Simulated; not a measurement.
# The hydrogen interstitial H_i (bond centre, by P) in BP (F-43m) at charge +1

Wanted: the geometry of H_i (bond centre, by P) at charge +1 in BP (F-43m), and the states that it brings. We take a cell of 54 host atoms with 1 H put in.

Program: an electronic-structure code. Level of theory: plane-wave PAW DFT, PBE; relaxation and single points of a defect supercell at fixed charge in a uniform background. Results are calculated unless marked as measured.

## Step 1: The starting structure

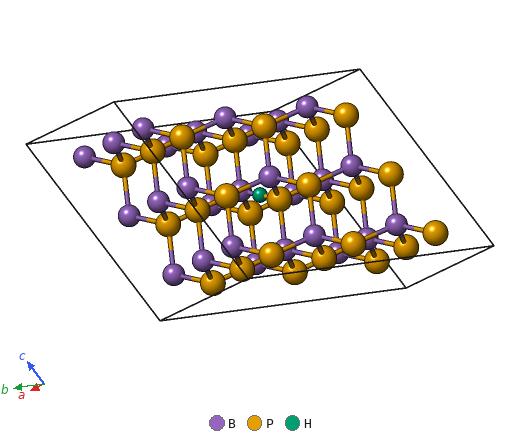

Start, viewed from a free direction; boron purple, phosphorus orange, hydrogen teal.

The cell holds 55 atoms: 27 B, 27 P and 1 H. Cell: a = 9.648 Å, b = 9.648 Å, c = 9.648 Å, α = 60.0°, β = 60.0°, γ = 60.0°. It derives from BP (space group F-43m). Nearest the centre at fractional (0.292, 0.625, 0.625): H55 at 0.00 Å, B35 at 0.98 Å, P10 at 0.98 Å, P28 at 2.48 Å, P12 at 2.48 Å, P16 at 2.48 Å, B29 at 2.48 Å, B33 at 2.48 Å. The cell carries charge +1.

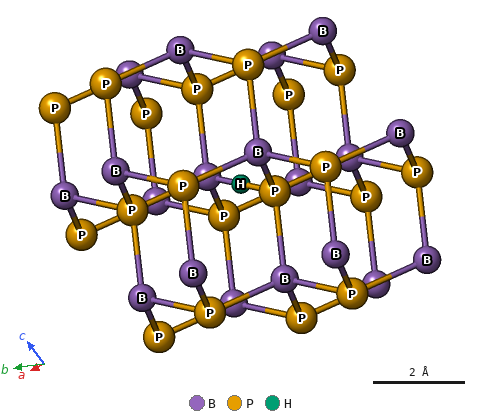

The atoms within 5 Å of the centre.

As a file:

```xyz
55
Lattice="0.0000 6.8221 6.8221 6.8221 0.0000 6.8221 6.8221 6.8221 0.0000" Properties=species:S:1:pos:R:3 pbc="T T T"
B     0.0000    0.0000    0.0000
P     3.4111    3.4111    3.4111
B     2.2740    2.2740    0.0000
P     5.6851    5.6851    3.4111
B     4.5481    4.5481    0.0000
P     7.9592    7.9592    3.4111
B     2.2740    0.0000    2.2740
P     5.6851    3.4111    5.6851
B     4.5481    2.2740    2.2740
P     7.9592    5.6851    5.6851
B     6.8221    4.5481    2.2740
P    10.2332    7.9592    5.6851
B     4.5481    0.0000    4.5481
P     7.9592    3.4111    7.9592
B     6.8221    2.2740    4.5481
P    10.2332    5.6851    7.9592
B     9.0962    4.5481    4.5481
P    12.5073    7.9592    7.9592
B     0.0000    2.2740    2.2740
P     3.4111    5.6851    5.6851
B     2.2740    4.5481    2.2740
P     5.6851    7.9592    5.6851
B     4.5481    6.8221    2.2740
P     7.9592   10.2332    5.6851
B     2.2740    2.2740    4.5481
P     5.6851    5.6851    7.9592
B     4.5481    4.5481    4.5481
P     7.9592    7.9592    7.9592
B     6.8221    6.8221    4.5481
P    10.2332   10.2332    7.9592
B     4.5481    2.2740    6.8221
P     7.9592    5.6851   10.2332
B     6.8221    4.5481    6.8221
P    10.2332    7.9592   10.2332
B     9.0962    6.8221    6.8221
P    12.5073   10.2332   10.2332
B     0.0000    4.5481    4.5481
P     3.4111    7.9592    7.9592
B     2.2740    6.8221    4.5481
P     5.6851   10.2332    7.9592
B     4.5481    9.0962    4.5481
P     7.9592   12.5073    7.9592
B     2.2740    4.5481    6.8221
P     5.6851    7.9592   10.2332
B     4.5481    6.8221    6.8221
P     7.9592   10.2332   10.2332
B     6.8221    9.0962    6.8221
P    10.2332   12.5073   10.2332
B     4.5481    4.5481    9.0962
P     7.9592    7.9592   12.5073
B     6.8221    6.8221    9.0962
P    10.2332   10.2332   12.5073
B     9.0962    9.0962    9.0962
P    12.5073   12.5073   12.5073
H     8.5277    6.2536    6.2536
```

Known beforehand: the electronic dielectric constant, 9.31, and the static one, 9.42, computed on the host (DFPT, PBEsol, on the r2SCAN cell), and a cell off the functional's own equilibrium shifts the ionic part.

The cell's shortest repeat is 9.6 Å.

## Step 2: Relaxation, PBE

Random displacements of about 0.05 Å break the site symmetry at the start, so that the relaxation can reach a distorted minimum if there is one. Forces are taken at the zone centre alone. The cell holds 1 electron fewer than the neutral one, with a uniform background that keeps it neutral on the whole.

The input, qp1.relax_smeared/input.yaml:

```yaml
crystal:
  lattice:
    - [0.0, 2.27404919, 2.27404919]
    - [2.27404919, 0.0, 2.27404919]
    - [2.27404919, 2.27404919, 0.0]
  atoms:
    - { symbol: B, position: [0.0, 0.0, 0.0] }
    - { symbol: P, position: [0.75, 0.75, 0.75] }
  supercell: [3, 3, 3]
  defects: [{ interstitial: { symbol: H, position: [0.291667, 0.625, 0.625] } }]
total_charge: 1
basis:
  ecutwfc: 420
  xc_grid: 2
hamiltonian:
  xc: pbe
  pseudopotentials: { kind: paw, paw: { folder: soft_1 } }
kpoints:
  mp_grid: { grid: [1, 1, 1] }
scf:
  occupations: { method: fermi_dirac, width: 0.01 }
  max_iter: 60
output:
  forces: true
  charged_corrections: { epsilon: 9.31, static_epsilon: 9.42 }
relax:
  f_tol: 0.01
  max_steps: 80
  random_displacement: { amplitude: 0.05, seed: 5828 }
checkpoint:
  write: "../qp1.relax_smeared.run"
  compress: false
  write_wavefunctions: true
  write_every: 100000
```

Launch:

```bash
$ dft run input.yaml --threads 4 --pin off --max-ram 7536MiB --backend cpu --events-out ev --progress --plain --runs-dir out
```

Numbers of over 12 decimals in the logs are rounded to 6 here.

What it wrote:

```text
[... repeated set-up lines and file paths are left out, and long positions are rounded to six places ...]
Engine: dft, aarch64-unknown-linux-gnu
Pseudopotentials: kind: paw
Pseudopotential: B, paw, valence charge 3, recommended cutoff 420 eV (normal), soft_1/B.paw
Pseudopotential: P, paw, valence charge 5, recommended cutoff 420 eV (normal), soft_1/P.paw
Pseudopotential: H, paw, valence charge 1, recommended cutoff 420 eV (normal), soft_1/H.paw
Functional definition: PBE
  parameter kappa = 0.804
  parameter beta = 0.066725
  exchange = pbe_x(kappa = kappa, mu = beta*pi^2/3)
  correlation = pbe_c(beta = beta)
Crystal: 55 atoms, lattice volume = 635.029 Å³
Basis set: ecut = 420 eV, 12339 PW (Γ), exchange–correlation on 144×144×144 points (8 copies of the dense FFT grid, shifted against one another)
Bands: 163, of which v1, the nominal top of the filled ones, is band 108 counted from 1 (107 counted from 0)
Symmetry: 1 space group operations
k-points: 1
Non-local potential: B, projectors of the file, l = 0: 2, l = 1: 2, l = 2: 1
Non-local potential: P, projectors of the file, l = 0: 2, l = 1: 2, l = 2: 1
Non-local potential: H, projectors of the file, l = 0: 2, l = 1: 1
PAW form: soft (Blöchl's): semilocal exchange-correlation on the pseudo side does not see the compensation charge
PAW one-centre angular grid: B, 110 points (default); XC on 64 Gauss nodes
PAW one-centre angular grid: P, 110 points (default); XC on 64 Gauss nodes
PAW one-centre angular grid: H, 110 points (default); XC on 64 Gauss nodes
Initial density: superposition of atomic densities (chi_scale 0.1, normalization cell, long waves kept (reshape's long-wave potential 0.01 eV rms))
Initial wavefunctions: pseudopotential atomic-orbital guess
Functional: x = pbe(κ = 0.804, μ = 0.219515), c = pbe(β = 0.066725)
SCF iter   1: F=—  HF=-24656.620775 eV  |F-HF|=—  |Δ(HF+E_count)|=         —  Δρ=1.01e-1  dr2=7.09e1  ethr=3.10e-3  ⟨swp⟩=6.0  Hψ=824  notcnv=0  defer=4
preconditioner: auto → Resta (q_TF=auto, 2.279 Å⁻¹)  ε∞=5.2  [insulator: Δε(μ)=1.666 eV  Ē_g=10.506 eV  σ=0.010 eV  W_gap=1.00  n_scr=136 (ndim 8)  ℏωp=21.7 eV  f_vac=0.000  D(μ)=0.00/eV (n_scr^D=0)  ε∞_Penn≈5.2]
SCF iter   2: F=—  HF=-24638.027269 eV  |F-HF|=—  |Δ(HF+E_count)|=    1.86e1  Δρ=4.72e-2  dr2=1.37e1  ethr=3.10e-3  ⟨swp⟩=3.0  Hψ=308  notcnv=0  defer=49
SCF iter   3: F=—  HF=-24633.880331 eV  |F-HF|=—  |Δ(HF+E_count)|=    4.15e0  Δρ=1.07e-2  dr2=8.54e-1  ethr=3.10e-3  ⟨swp⟩=2.0  Hψ=228  notcnv=0  defer=49
SCF iter   4: F=—  HF=-24633.846977 eV  |F-HF|=—  |Δ(HF+E_count)|=   3.34e-2  Δρ=2.17e-3  dr2=2.12e-2  ethr=3.96e-4  ⟨swp⟩=2.0  Hψ=228  notcnv=0  defer=49
SCF iter   5: F=—  HF=-24633.879451 eV  |F-HF|=—  |Δ(HF+E_count)|=   3.25e-2  Δρ=3.50e-4  dr2=9.23e-4  ethr=9.79e-6  ⟨swp⟩=3.0  Hψ=234  notcnv=0  defer=49
SCF iter   6: F=—  HF=-24633.880746 eV  |F-HF|=—  |Δ(HF+E_count)|=   1.30e-3  Δρ=7.62e-5  dr2=4.07e-5  ethr=4.27e-7  ⟨swp⟩=2.0  Hψ=277  notcnv=0  defer=49
SCF iter   7: F=-24633.880795 eV  HF=-24633.880793 eV  |F-HF|=2.04e-6  |Δ(HF+E_count)|=   4.72e-5  Δρ=1.48e-5  dr2=1.30e-6  ethr=1.16e-9  ⟨swp⟩=5.0  Hψ=533  notcnv=0
SCF 1 converged in 7 iterations: F = -24633.880795 eV  dr2 = 1.30e-6
  greatest PAW one-centre occupation: 0.776 electrons in one spin orbital (limit 2), on the P atom at site 9 (counted from 0), in its partial waves of l = 0
relax step   1: F+E_penalty+E_count = -24633.88079504 eV  Δ(F+E_penalty+E_count) = +0.000e0 eV  max|allowed force component| = 2.160e1 eV/Å  Δτ_max = 0.0000 Å  (7 SCF iters, dr2 threshold 2.50e-6 eV, accepted)
[... the SCF cycles and remarks between the steps are left out from here to the last step ...]
relax step   2: F+E_penalty+E_count = -24639.88695340 eV  Δ(F+E_penalty+E_count) = -6.006e0 eV  max|allowed force component| = 8.457e0 eV/Å  Δτ_max = 0.1351 Å  (5 SCF iters, dr2 threshold 1.00e-4 eV, accepted)
relax step   3: F+E_penalty+E_count = -24642.16984563 eV  Δ(F+E_penalty+E_count) = -2.283e0 eV  max|allowed force component| = 3.177e0 eV/Å  Δτ_max = 0.2000 Å  (5 SCF iters, dr2 threshold 1.00e-4 eV, accepted)
relax step   4: F+E_penalty+E_count = -24642.59451471 eV  Δ(F+E_penalty+E_count) = -4.247e-1 eV  max|allowed force component| = 7.949e-1 eV/Å  Δτ_max = 0.2000 Å  (6 SCF iters, dr2 threshold 1.00e-4 eV, accepted)
relax step   5: F+E_penalty+E_count = -24642.51514235 eV  Δ(F+E_penalty+E_count) = +7.937e-2 eV  max|allowed force component| = 1.054e0 eV/Å  Δτ_max = 0.2000 Å  (6 SCF iters, dr2 threshold 3.95e-5 eV, rejected (line search))
relax step   6: F+E_penalty+E_count = -24642.72771852 eV  Δ(F+E_penalty+E_count) = -1.332e-1 eV  max|allowed force component| = 2.593e-1 eV/Å  Δτ_max = 0.0963 Å  (7 SCF iters, accepted)
relax step   7: F+E_penalty+E_count = -24642.74136443 eV  Δ(F+E_penalty+E_count) = -1.365e-2 eV  max|allowed force component| = 1.020e-1 eV/Å  Δτ_max = 0.0339 Å  (6 SCF iters, dr2 threshold 4.21e-6 eV, accepted)
relax step   8: F+E_penalty+E_count = -24642.74378806 eV  Δ(F+E_penalty+E_count) = -2.424e-3 eV  max|allowed force component| = 5.526e-2 eV/Å  Δτ_max = 0.0842 Å  (6 SCF iters, dr2 threshold 1.11e-6 eV, accepted)
relax step   9: F+E_penalty+E_count = -24642.74539771 eV  Δ(F+E_penalty+E_count) = -1.610e-3 eV  max|allowed force component| = 3.180e-2 eV/Å  Δτ_max = 0.0502 Å  (6 SCF iters, dr2 threshold 4.72e-7 eV, accepted)
relax step  10: F+E_penalty+E_count = -24642.74646461 eV  Δ(F+E_penalty+E_count) = -1.067e-3 eV  max|allowed force component| = 5.985e-2 eV/Å  Δτ_max = 0.1052 Å  (6 SCF iters, dr2 threshold 2.97e-7 eV, accepted)
relax step  11: F+E_penalty+E_count = -24642.74160421 eV  Δ(F+E_penalty+E_count) = +4.860e-3 eV  max|allowed force component| = 2.258e-1 eV/Å  Δτ_max = 0.1960 Å  (6 SCF iters, dr2 threshold 1.19e-6 eV, rejected (line search))
relax step  12: F+E_penalty+E_count = -24642.74699543 eV  Δ(F+E_penalty+E_count) = -5.308e-4 eV  max|allowed force component| = 1.970e-2 eV/Å  Δτ_max = 0.0396 Å  (6 SCF iters, accepted)
relax step  13: F+E_penalty+E_count = -24642.74704613 eV  Δ(F+E_penalty+E_count) = -5.071e-5 eV  max|allowed force component| = 1.323e-2 eV/Å  Δτ_max = 0.0209 Å  (6 SCF iters, accepted)
relax step  14: F+E_penalty+E_count = -24642.74718437 eV  Δ(F+E_penalty+E_count) = -1.382e-4 eV  max|allowed force component| = 2.133e-3 eV/Å  Δτ_max = 0.0151 Å  (6 SCF iters, accepted)
SCF iter   1: F=—  HF=-24642.746915 eV  |F-HF|=—  |Δ(HF+E_count)|=         —  Δρ=3.89e-4  dr2=6.00e-4  ethr=3.25e-6  ⟨swp⟩=6.0  Hψ=456  notcnv=0  defer=48
SCF iter   2: F=—  HF=-24642.746842 eV  |F-HF|=—  |Δ(HF+E_count)|=   7.29e-5  Δρ=2.07e-4  dr2=1.51e-4  ethr=2.78e-7  ⟨swp⟩=2.0  Hψ=267  notcnv=0  defer=48
SCF iter   3: F=—  HF=-24642.746823 eV  |F-HF|=—  |Δ(HF+E_count)|=   1.94e-5  Δρ=1.57e-5  dr2=1.33e-6  ethr=6.97e-8  ⟨swp⟩=2.0  Hψ=221  notcnv=0  defer=48
SCF iter   4: F=—  HF=-24642.747194 eV  |F-HF|=—  |Δ(HF+E_count)|=   3.71e-4  Δρ=3.80e-6  dr2=6.36e-8  ethr=4.63e-11  ⟨swp⟩=4.0  Hψ=582  notcnv=0
iter 5 did not close the SCF: its close was put off for the readings that it lacked (scf_convergence_deferred on its scf_iter line)
SCF iter   5: F=-24642.747194 eV  HF=-24642.747194 eV  |F-HF|=1.43e-9  |Δ(HF+E_count)|=   3.91e-8  Δρ=5.73e-7  dr2=2.12e-9  ethr=2.94e-11  ⟨swp⟩=2.0  Hψ=221  notcnv=0  defer=48
SCF iter   6: F=-24642.747194 eV  HF=-24642.747194 eV  |F-HF|=9.09e-11  |Δ(HF+E_count)|=   2.07e-9  Δρ=1.14e-7  dr2=9.34e-11  ethr=1.00e-12  ⟨swp⟩=1.0  Hψ=390  notcnv=0
SCF 15 converged in 6 iterations: F = -24642.747194 eV  dr2 = 9.34e-11
relax step  15: F+E_penalty+E_count = -24642.74719448 eV  Δ(F+E_penalty+E_count) = -1.011e-5 eV  max|allowed force component| = 5.870e-3 eV/Å  Δτ_max = 0.0136 Å  (6 SCF iters, accepted)
NSCF: frozen V_eff on 1 k-points
the band table was solved once a step of the walk had ended and its energy, with any forces and stress, was formed, with the checks that follow a solve (980 applications of the Hamiltonian). They found nothing against the state; [...]
SCF converged after 6 iterations
Free energy (F): -24642.747194 eV
Harris-Foulkes:  -24642.747194 eV  (|F-HF|=9.09e-11)
Internal energy: -24642.747194 eV  (E = F + TS)
E sigma→0 (E₀):  -24642.747194 eV
Fermi energy:    9.383915 eV
--- Per-component energies (eV) ---
  E_band       = 607.037902
  E_kinetic    = 3311.919491
  E_local      = -1739.844150  (includes V_loc(G=0)·N_el)
  E_nonlocal   = 1062.208457
  E_hartree    = 491.813215
  E_xc         = -2888.420784
  E_vxc        = -2734.258728  (∫ρ·V_xc dr)
  E_paw        = -17180.617548  (= ΣΔE_a)
  E_vpaw       = -276.612636  (= ΣTr[D̂ρ^β])
  E_aug_tail   = -0.001010  (compensation charges beyond the density's cutoff)
  E_ewald      = -7699.804865
  E_smearing   = -0.000000  (= −TS)
  E_closure    = 0.000000  (closes the sum)
  E_deformation_potential = 16.169899  (in the stress; not in F)
  Σ components = -24642.747194   (vs F -24642.747194, Δ=0.00e0)
--- Forces (eV/Å), atoms counted from 1 ---
  atom   1  B      0.00031568    -0.00035903    -0.00040813
  atom   2  P     -0.00044294     0.00050599     0.00086094
  [... 7 atoms left out ...]
  atom  10  P      0.00577676     0.00507881     0.00371640
  [... 1 atom left out ...]
  atom  12  P      0.00044182     0.00150962    -0.00077937
  [... 3 atoms left out ...]
  atom  16  P     -0.00011703     0.00023162     0.00045275
  atom  17  B     -0.00042028    -0.00030893    -0.00030496
  [... 10 atoms left out ...]
  atom  28  P      0.00147145     0.00067081     0.00025228
  atom  29  B      0.00003901    -0.00074685    -0.00057360
  [... 3 atoms left out ...]
  atom  33  B      0.00016906    -0.00064959    -0.00100055
  [... 1 atom left out ...]
  atom  35  B     -0.00587039    -0.00552339    -0.00376714
  [... 15 atoms left out ...]
  atom  51  B      0.00021255    -0.00070434    -0.00090039
  [... 3 atoms left out ...]
  atom  55  H      0.00245852     0.00267414     0.00286018
  max |Σ_I F_I| component: 3.87e-7 eV/Å
--- Charged-cell corrections in eV (Makov–Payne, q = +1.000 e, ε = 9.420) ---
  F (periodic)     = -24642.747194  (uncorrected; the corrections below are reported, never added to it)
  E_corr1          = +0.256830  (monopole, q²α_M/2εL)
  F Makov-Payne    = -24642.490364  (F + E_corr1; no measured alignment; for a localised charge, not one spread in a band: unchecked)
  no potential alignment in this run, which stands beside a crystal: run the host's input off dft write-host-input, and read the two finished runs by dft place-levels (neither reads a slab, a wire or a sheet, whose cell leaves a vacuum)
--- Band table (eV) ---
  k-point 0: bands = ["-6.2359", "-4.7207", "-4.3343", "-4.3103", [... 155 left out ...] "16.1507", "16.7535", "17.1934", "17.2740"]
--- Relaxed structure (15 steps of the walk, 13 accepted, 0 SCFs on fresh bases) ---
  F+E_penalty+E_count = -24642.74719448 eV   max|allowed force component| = 5.870e-3 eV/Å
  atoms:
    - { symbol: B, position: [-7.465465826702092e-6, 0.001079, 0.000665] }
    - { symbol: P, position: [0.249584, 0.247871, 0.247456] }
    [... 7 atoms left out ...]
    - { symbol: P, position: [0.231565, 0.565211, 0.564762] }
    [... 1 atom left out ...]
    - { symbol: P, position: [0.250874, 0.584593, 0.924166] }
    [... 3 atoms left out ...]
    - { symbol: P, position: [0.250849, 0.924505, 0.584168] }
    - { symbol: B, position: [-0.002219, 0.665358, 0.664919] }
    [... 10 atoms left out ...]
    - { symbol: P, position: [0.590682, 0.584516, 0.584120] }
    - { symbol: B, position: [0.331745, 0.331495, 0.664958] }
    [... 3 atoms left out ...]
    - { symbol: B, position: [0.331769, 0.665419, 0.331087] }
    [... 1 atom left out ...]
    - { symbol: B, position: [0.348585, 0.682402, 0.682071] }
    [... 15 atoms left out ...]
    - { symbol: B, position: [0.664434, 0.668537, 0.334340] }
    [... 3 atoms left out ...]
    - { symbol: H, position: [0.296782, 0.631729, 0.632051] }
```

Wall time 36 s (4 threads of Arm Neoverse V2, shared host); peak memory 0.73 GiB; 2.2 min of CPU time.

Step by step:

```tsv
step	energy less that of the first step (eV)	largest force component (eV/Å)
1	0.0000	21.5966
2	-6.0062	8.4571
3	-8.2891	3.1772
4	-8.7137	0.7949
5	-8.6343	1.0544
6	-8.8469	0.2593
7	-8.8606	0.1020
8	-8.8630	0.0553
9	-8.8646	0.0318
10	-8.8657	0.0599
11	-8.8608	0.2258
12	-8.8662	0.0197
13	-8.8663	0.0132
14	-8.8664	0.0021
15	-8.8664	0.0059
```

Relaxation steps 5, 11 were tried and not accepted.

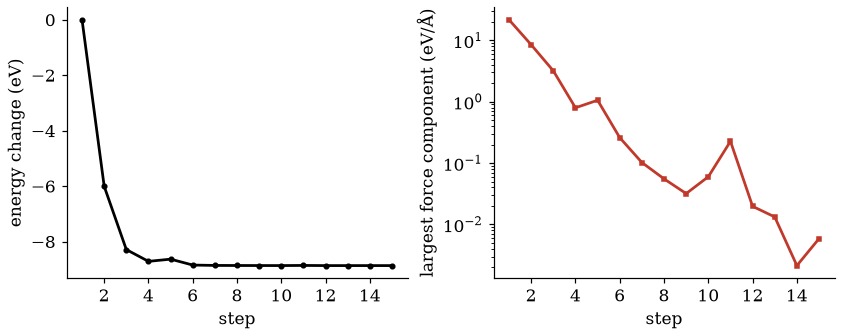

Energy and largest force along the relaxation.

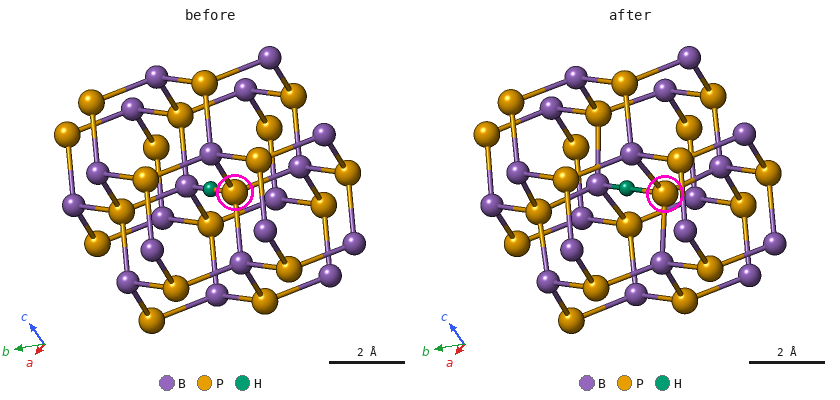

Before and after: the atoms that start within 5 Å of the centre. P10, which moves most, is ringed if it is among them.

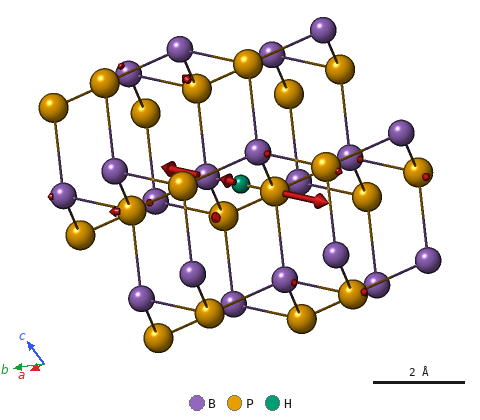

Displacements in the relaxation from the typed sites near the centre, exaggerated, the mean shift taken out; the longest in the cell stands for 0.44 Å.

The atoms that moved most (Å, from the sites as typed, ahead of the random displacement, the mean shift of all atoms taken out):

```tsv
atom	dx	dy	dz	length
P10	-0.252	-0.251	-0.251	0.435
B35	0.211	0.210	0.210	0.364
H55	0.093	0.084	0.079	0.148
P12	0.058	0.058	0.013	0.084
P16	0.058	0.013	0.058	0.083
P28	0.012	0.057	0.057	0.081
P46	-0.041	-0.022	-0.022	0.052
P4	-0.022	-0.041	-0.021	0.051
```

The largest force component ends at 0.0059 eV/Å, within the tolerance of 0.01 eV/Å. The energy fell by 8.87 eV, counted from the randomly displaced start.

Neighbours of H55 at the end:

```tsv
atom	distance (Å)
B35	1.201
P10	1.568
P12	2.453
P16	2.457
P28	2.464
B17	2.604
B29	2.611
B33	2.615
```

Among the bonds that opened: P10–B35 1.97 to 2.77 Å.

(Part 1 of 2 ends here.)

[Logs are printed without paths, hosts, clocks, repeated set-up lines and the standing remarks that a program may print on its own settings, such as how far it seeks lower states.]

[Hosts, paths, dates, database ids (printed as entryN), source tags and the programs' standing remarks are cut or masked in the printed files.]

[A defect's name tells the site on which it was built; relaxed atoms can leave that site.]

[For some hosts the program warned that the k-mesh of the response run may be too coarse for force constants and the static dielectric constant; such warnings are not shown here.]
